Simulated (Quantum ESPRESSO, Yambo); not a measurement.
# RbCl (Fm-3m): G0W0 with Yambo, start to end, part 2 of 2

Wanted: ground state, empty states, screening and self-energy for RbCl (Fm-3m).

Quantum ESPRESSO 7.5 and Yambo 5.3.0; PBE and many-body steps on it, plane waves. Known limits of the many-body steps: not at the basis limit; no spin-orbit coupling.

So far. Step 3 (Bands along the symmetry lines): The gap is 5.003 eV, as in the run before at this level. Step 4 (Empty states on the mesh, 4×4×4 mesh, 646 bands): On this mesh the gap is 5.003 eV.

## (5) Conversion and set-up

This step: Yambo 5.3.0; conversion and set-up on PBE, plane waves, norm-conserving pseudopotentials.

The states are converted to the many-body program's format and the q mesh is built.

Run with:

```console
$ (cd o/x.save; p2y > p2y.log; mv SAVE ../..); yambo > setup.log
```

Log:

```text
 Yambo, version 5.3.0

 [02] CORE Variables Setup
 =========================

  [02.01] Unit cells
  ==================

  Cell kind             :  FCC
  Atoms in the cell     :  Rb  Cl
  number of Rb atoms    :  1
  number of Cl atoms    :  1

  List of atomic masses
  Mass of Rb    :  85.46800
  Mass of Cl    :  35.45000

  List of atomic coordinates    : [cc]
  Rb1       :  0.000000  0.000000  0.000000  order 1
  Cl1       :  6.216254  6.216254  6.216254  order 2

  Alat factors          :  6.216254  6.216254  6.216254 [a.u.]
  Direct lattice volume :  480.4147 [a.u.]
  Direct lattice vectors:  A[ 1 ]  A[ 2 ]  A[ 3 ]
   A[ 1 ]: -0.000000  1.000000  1.000000  [iru]
  -0.000000  6.216254  6.216254  [cc]
   A[ 2 ]:  1.000000 -0.000000  1.000000  [iru]
   6.216254 -0.000000  6.216254  [cc]
   A[ 3 ]:  1.000000  1.000000 -0.000000  [iru]
   6.216254  6.216254 -0.000000  [cc]

  Recip. lattice volume :  0.516325 [a.u.]
  Recip. lattice vectors:  B[ 1 ]  B[ 2 ]  B[ 3 ]
   B[ 1 ]: -0.500000  0.500000  0.500000  [iku]
  -0.505384  0.505384  0.505384  [cc]
   B[ 2 ]:  0.500000 -0.500000  0.500000  [iku]
   0.505384 -0.505384  0.505384  [cc]
   B[ 3 ]:  0.500000  0.500000 -0.500000  [iku]
   0.505384  0.505384 -0.505384  [cc]

  [02.02] Symmetries
  ==================

  Inversion symmetry    : yes
  Spatial inversion     : yes
  Inversion index       :  25
  K-space Time-reversal : no
  Magnetic symmetries   : no
  Group table correct   : yes
  Symmetries units      :  [cc]

   [S  1]:   1.0000     -0.24559E-16 -0.24559E-16 -0.24559E-16   1.0000      0.24559E-16  0.24559E-16  0.24559E-16   1.0000
   [S  2]:  -1.0000      0.24559E-16 -0.24559E-16  0.24559E-16  -1.0000      0.24559E-16 -0.24559E-16 -0.24559E-16   1.0000
   [S  3]:  -1.0000     -0.24559E-16  0.24559E-16  0.24559E-16   1.0000     -0.24559E-16 -0.24559E-16  0.24559E-16  -1.0000
[...]
[... 36 further rows ...]
   [S 47]: -0.24559E-16   1.0000      0.24559E-16  0.24559E-16 -0.24559E-16  -1.0000       1.0000      0.24559E-16 -0.24559E-16
   [S 48]: -0.24559E-16  -1.0000     -0.24559E-16  0.24559E-16  0.24559E-16   1.0000       1.0000     -0.24559E-16  0.24559E-16

  [02.03] Reciprocal space
  ========================

  nG shells         :  263
  nG charge         :  22995
  nG WFs            :   3592
  nC WFs            :  2884
  G-vecs. in first 26 shells:  [ Number ]
     1    9   15   27   51   59   65   89  113
    137   169   181   229   259   283   307   331   339
    387   411   459   531   537   561   609   645
  ...
  Shell energy in first 26 shells:  [ mHa ]
    0.00000      383.119      510.825      1021.65      1404.77      1532.48      2043.30      2426.42      2554.13
    3064.95      3448.07      4086.60      4469.72      4597.43      5108.25      5491.37      5619.08      6129.90
[...]
Grid dimensions      :   4   4   4
  K lattice UC volume  :  0.008068 [a.u.]

  IBZ K-points                                      :   8
  BZ  K-points                                      :   64

  K/Q-points units:
  rlu = crystal or reduced units; cc = cartesian coordinates; iku = interal k-units

  K [1]          [rlu]:  0.000000  0.000000  0.000000
         WF components:  2837
  K [2]          [rlu]: -0.86698E-17 -0.86698E-17  0.25000
         WF components:  2872
  K [3]          [rlu]:  0.17340E-16  0.17340E-16 -0.50000
         WF components:  2884
  K [4]          [rlu]: -0.99171E-17  0.25000      0.25000
         WF components:  2858
  K [5]          [rlu]: -0.26331E-17  0.25000     -0.50000
         WF components:  2880
  [... 2 further k-points ...]
  K [8]          [rlu]:  0.250000 -0.500000 -0.250000
         WF components:  2872

  [02.05] Energies & Occupations
  ==============================

  [X] === General ===
  [X] Electronic Temperature                        :  0.000000  0.000000 [eV K]
  [X] Bosonic    Temperature                        :  0.000000  0.000000 [eV K]
  [X] Finite Temperature mode                       : no
  [X] El. density                                   :  0.22475E+24 [cm-3]
  [X] Fermi Level                                   :  1.059426 [eV]

  [X] === Gaps and Widths ===
  [X] Conduction Band Min                           :  5.002746 [eV]
  [X] Valence Band Max                              :  0.000000 [eV]
  [X] Filled Bands                                  :   8
  [X] Empty Bands                                   :     9   646
  [X] Direct Gap                                    :  5.002746 [eV]
  [X] Direct Gap localized at k                     :  1
  [X] Indirect Gap                                  :  5.002746 [eV]
  [X] Indirect Gap between kpts                     :  1  1
  [X] Last valence band width                       :  0.337909 [eV]
  [X] 1st conduction band width                     :  2.744411 [eV]

  E @ K [1]:  [eV]
   -23.928      -11.999      -7.9719      -7.9719      -7.9719     -0.21418E-11 -0.91784E-12   0.0000
[...]
occ @ K [1]
[...]
E @ K [2]:  [eV]
[...]
occ @ K [2]
[...]
E @ K [3]:  [eV]
[...]
occ @ K [3]
[...]
E @ K [4]:  [eV]
[...]
occ @ K [4]
[...]
E @ K [5]:  [eV]
[...]
occ @ K [5]
[...]
[... 2 further k-points ...]
  E @ K [8]:  [eV]
[...]
occ @ K [8]
   2.000000  2.000000  2.000000  2.000000  2.000000  2.000000  2.000000  2.000000
   0.000000  0.000000  0.000000  0.000000  0.000000  0.000000  0.000000  0.000000

 [03] Transferred momenta grid and indexing
 ==========================================

 IBZ Q-points                                      :   8
 BZ  Q-points                                      :   64

 K/Q-points units:
 rlu = crystal or reduced units; cc = cartesian coordinates; iku = interal k-units

 Q [1]          [rlu]:  0.000000  0.000000  0.000000
 Q [2]          [rlu]: -0.83742E-17 -0.83742E-17  0.25000
 Q [3]          [rlu]:  0.16748E-16  0.16748E-16 -0.50000
[...]
Q [7]          [rlu]:  0.19834E-16 -0.50000     -0.50000
 Q [8]          [rlu]:  0.250000 -0.500000 -0.250000

  [03.01] X indexes
  =================

   [03.01.01] Sigma indexes
   ========================

 [06] Game Over & Game summary
```

## (6) Screening and self-energy, 4×4×4 mesh, 646 bands, screening to 340.1 eV

Now the one-shot GW correction: screening in the RPA, then the self-energy of the levels asked for.

This step: G0W0 on PBE, plane waves, norm-conserving pseudopotentials.

Input file gw3.in:

```
HF_and_locXC
gw0
dyson
ppa
em1d
rim_cut
RandQpts= 1000000
RandGvec= 1 RL
EXXRLvcs= 50 Ry
VXCRLvcs= 200 Ry
Chimod= "HARTREE"
% BndsRnXp
 1 | 646 |
%
NGsBlkXp= 25 Ry
% LongDrXp
 1 | 1 | 1 |
%
% GbndRnge
 1 | 646 |
%
DysSolver= "n"
ExtendOut
PPAPntXp= 27.21138 eV
% QPkrange
 1 | 1 | 7 | 10 |
%
```

Run with:

```console
$ OMP_NUM_THREADS=1 mpirun -n 4 yambo -F gw3.in -J gw3 -C gw3 > gw3.log
```

Log:

```text
 Yambo, version 5.3.0

 [02] CORE Variables Setup
 =========================

  [... cell, symmetries and grids as in the set-up ...]

  [02.05] Energies & Occupations
  ==============================

  [X] === General ===
  [X] Electronic Temperature                        :  0.000000  0.000000 [eV K]
  [X] Bosonic    Temperature                        :  0.000000  0.000000 [eV K]
  [X] Finite Temperature mode                       : no
  [X] El. density                                   :  0.22475E+24 [cm-3]
  [X] Fermi Level                                   :  1.059426 [eV]

  [X] === Gaps and Widths ===
  [X] Conduction Band Min                           :  5.002746 [eV]
  [X] Valence Band Max                              :  0.000000 [eV]
  [X] Filled Bands                                  :   8
  [X] Empty Bands                                   :     9   646
  [X] Direct Gap                                    :  5.002746 [eV]
  [X] Direct Gap localized at k                     :  1
  [X] Indirect Gap                                  :  5.002746 [eV]
  [X] Indirect Gap between kpts                     :  1  1
  [X] Last valence band width                       :  0.337909 [eV]
  [X] 1st conduction band width                     :  2.744411 [eV]

 [03] Transferred momenta grid and indexing
 ==========================================

 IBZ Q-points                                      :   8
 BZ  Q-points                                      :   64

 K/Q-points units:
 rlu = crystal or reduced units; cc = cartesian coordinates; iku = interal k-units

 Q [1]          [rlu]:  0.000000  0.000000  0.000000
 Q [2]          [rlu]: -0.83742E-17 -0.83742E-17  0.25000
 Q [3]          [rlu]:  0.16748E-16  0.16748E-16 -0.50000
 Q [4]          [rlu]: -0.99171E-17  0.25000      0.25000
 Q [5]          [rlu]: -0.11035E-16  0.25000      0.50000
 Q [6]          [rlu]:  0.16157E-16  0.25000     -0.25000
 Q [7]          [rlu]:  0.19834E-16 -0.50000     -0.50000
 Q [8]          [rlu]:  0.250000 -0.500000 -0.250000

 [04] Coloumb potential Random Integration (RIM)
 ===============================================

  [04.01] RIM initialization
  ==========================

  * Diagonal components only detected *

  8 x (sBL volume)        :  0.064541 [a.u.]
  sBZ random points       :  1000000
  Points outside the sBZ  :   7968281
  RL volume               :  0.516325 [a.u.]
  Integrated volume       :  0.518381 [a.u.]

  [04.02] RIM integrals
  =====================

  Gamma point sphere radius             :  0.072760 [a.u.]
  Points outside the sphere             :   800476
  [Int_sBZ(q=0) 1/q^2]*(Vol_sBZ)^(-1/3) =:  7.776341
                                 should be <:  7.795600

  Summary of Coulomb integrals for non-metallic bands |Q|[au] RIM/Bare

  Q [1] 0.100000E-4 0.997530 * Q [2] 0.218838 1.068930
  Q [4] 0.252692 1.066842 * Q [6] 0.357360 1.029370
  Q [5] 0.419042 1.022832 * Q [3] 0.437675 1.020347
  Q [7] 0.505384 1.017473 * Q [8] 0.565036 1.014532

 [05] Dipoles
 ============

  [05.01] Setup: observables and procedures
  =========================================

 [06] Dynamic Dielectric Matrix (PPA)
 ====================================

 [WR./gw3//ndb.pp]---------------------------------------------------------------
  Brillouin Zone Q/K grids (IBZ/BZ)                :    8   64    8   64
  RL vectors                                       :   3647 [WF]
  Coulomb cutoff potential                         : none
  Electronic Temperature                           :  0.000000 [K]
  Bosonic    Temperature                           :  0.000000 [K]
  PPA    diel. fun.  energies                      : Perdew, Burke & Ernzerhof(X)+Perdew, Burke & Ernzerhof(C)
  wavefunctions                                    : Perdew, Burke & Ernzerhof(X)+Perdew, Burke & Ernzerhof(C)
  Global Gauge                                     : length
  X matrix size                                    :  1037
  X band range                                     :     1   646
  X e/h energy range                               : -1.000000 -1.000000 [eV]
  X Time ordering                                  : R
  X Hxc Kernel                                     : HARTREE
  X Drude frequency                                :  0.000000  0.000000
  X poles                                          :  100.0000 [o/o]
  RL vectors in the sum                            :   3647
  [r,Vnl] included                                 : yes
  Field direction                                  :  0.577350E-5  0.577350E-5  0.577350E-5
  BZ energy Double Grid                            : no
  BZ energy DbGd points                            : 0
  BZ Q point size factor                           : -1.000000
  X Optical Averaged directions                    : none

 [07] Local Exchange-Correlation + Non-Local Fock
 ================================================

 [VXC] Plane waves :  22995
 [EXS] Plane waves :  2891

 QP @ state[ 1 ] K range:  1  1
 QP @ state[ 1 ] b range:   7  10

 [xc] Functional : Perdew, Burke & Ernzerhof(X)+Perdew, Burke & Ernzerhof(C)
 [xc] LIBXC used to calculate xc functional
  PP Number of Atomic Species                      :  2
  NLCC RL compoments                               :  22995
  PP Number of Atomic Species                      :  2
  NLCC RL compoments                               :  22995

 [xc] E_xc :  -6.714859 [Ha]
      E_xc :  -13.42972 [Ry]

  Local XC kind (lXC) : Perdew, Burke & Ernzerhof(X)+Perdew, Burke & Ernzerhof(C)
  Non-Local XC kind (nlXC) : Hartree-Fock

  Corrections @ K [1] :  [eV]
 <7|nlXC|7> = -18.52925  0.14048E-16 <7|lXC|7> = -14.02433  0.18882E-15
 <8|nlXC|8> = -18.52925  0.17876E-16 <8|lXC|8> = -14.02433 -0.37763E-15
 <9|nlXC|9> = -3.027009  0.22084E-17 <9|lXC|9> = -6.590254  0.88508E-17
 <10|nlXC|10> = -3.443930 -0.61029E-19 <10|lXC|10> = -7.734219  0.47204E-16

 [08] Dyson equation: Newton solver
 ==================================

  [08.01] G0W0 (W PPA)
  ====================

  [  GW  ] Bands range     :     1   646
  [GW/PPA] G damping       :  0.100000 [eV]

  QP @ state[ 1 ] K range:  1  1
  QP @ state[ 1 ] b range:   7  10

   Sc/G bands                                       :     1   646
   Sc/G damping                                     :  0.100000 ev
   Sc bands terminator                              : no
   Sx RL components                                 :  2891

   QP @ state[ 1 ] K range                          :  1  1
   QP @ state[ 1 ] b range                          :   7  10
   GF energies kind                                 : Perdew, Burke & Ernzerhof(X)+Perdew, Burke & Ernzerhof(C)
   GF WF`s kind                                     : Perdew, Burke & Ernzerhof(X)+Perdew, Burke & Ernzerhof(C)
   Xs energies kind                                 : Perdew, Burke & Ernzerhof(X)+Perdew, Burke & Ernzerhof(C)
   Xs WF`s kind                                     : Perdew, Burke & Ernzerhof(X)+Perdew, Burke & Ernzerhof(C)

 [11] Game Over & Game summary
```

This step gave:

```yaml
g0w0_gap_on_the_points_computed: 7.985 eV
starting_gap_on_the_mesh: 5.003 eV
k_of_the_valence_top: 0, 0, 0
k_of_the_conduction_bottom: 0, 0, 0
least_direct_g0w0_gap_on_the_computed_points: 7.985 eV
z_at_the_valence_top: 0.8055
z_at_the_conduction_bottom: 0.8805
```

The gap on the mesh goes from 5.00 eV to 7.99 eV, a correction of +2.98 eV.

Limits: finite bands, cutoff and mesh; no spin-orbit coupling. v1 is the top filled band, c1 the lowest empty one. Levels before and after the correction, in eV, zero at the valence-band top of each column:

```csv
,conduction bottom,valence top
Kohn-Sham,5.00,0.00
G0W0,7.99,0.00
```

```csv
,level,energy (eV)
Kohn-Sham,Γ v2-v1,0.000
Kohn-Sham,Γ c1,5.003
Kohn-Sham,Γ c2,7.987
G0W0,Γ v2-v1,0.000
G0W0,Γ c1,7.985
G0W0,Γ c2,11.512
```

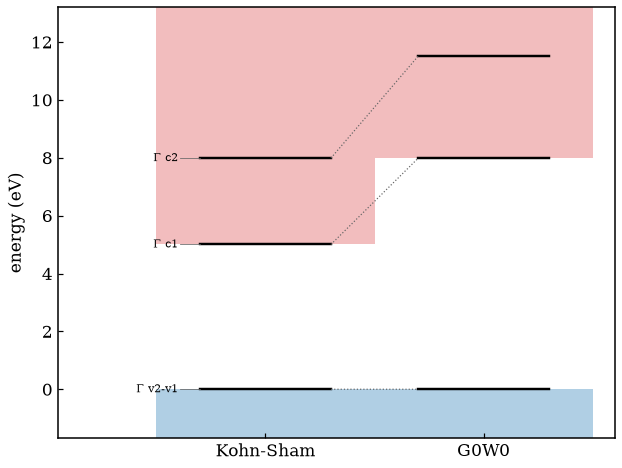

Levels before and after the correction. Shaded: valence and conduction bands.

## (7) Where the time went

Times are wall times on the hardware named with each run, good to a factor of about two.

```csv
step,time,memory (GiB)
ground state,2.9 s,0.22
bands along the symmetry lines,3.4 s,0.2
empty states on the mesh,85 s,1.1
```

## (8) What came out

```json
{
 "PBE gap": "5.00 eV, direct",
 "G0W0 gap on the mesh": "7.99 eV",
 "GW settings": "4×4×4 mesh, 646 bands, screening to 340.1 eV, Godby-Needs plasmon pole",
 "known limits": "not at the basis limit; no spin-orbit coupling"
}
```

**Reading.** G0W0 moves the gap on the mesh from 5.00 eV to 7.99 eV (+2.98 eV), with Z of 0.81 and 0.88 at the edges. Only 1 of the mesh's irreducible points was corrected, so a valley elsewhere could overtake. The dearest step here is «screening and self-energy». Bands and cutoff are finite, so the gap is not at the basis limit. The miss can reach some tenths of an eV and take either sign; the mesh is an error of its own. In the G0W0 run levels were corrected at 1 k point alone, so a gap called «on the mesh» is the least over those, and an edge elsewhere would be missed. The many-body steps are scalar-relativistic: spin-orbit coupling is not in them.

[Paths, hosts, dates, memory and timing lines, banners, echoed tables and standing remarks are left out of the program output.]

[Logs are printed without paths, hosts, clocks, repeated set-up lines and the standing remarks that a program may print on its own settings, such as how far it seeks lower states.]

[Runs of the session that timed out or met a known fault of the program may be left out.]

[Hosts, paths, dates, database ids (printed as entryN), source tags and the programs' standing remarks are cut or masked in the printed files.]
